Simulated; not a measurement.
# BiCl₃ seen along its three axes

BiCl₃ (space group Pnma, No. 62), with a = 7.515 Å, b = 8.816 Å and c = 6.297 Å. Cell and atoms were relaxed with PBE with D4 dispersion.

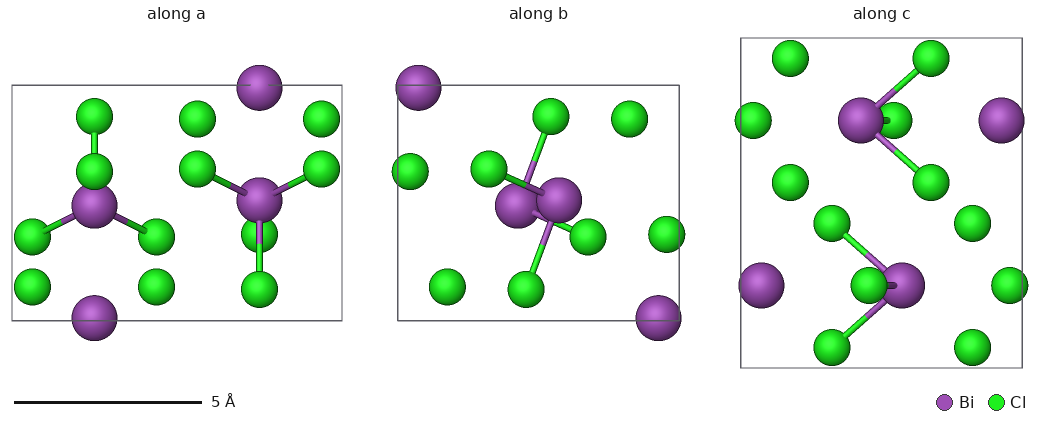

All three outlines are rectangles: b and c (8.82 by 6.30 Å) down a, a and c (7.51 by 6.30 Å) down b and a and b (7.51 by 8.82 Å) down c.

Run time: 1.7 min on 8 threads of Arm Neoverse V1, shared host (cell relaxation, PBE+D4, BiCl3, 16 atoms, k-mesh 4×4×2, cutoff 420 eV).
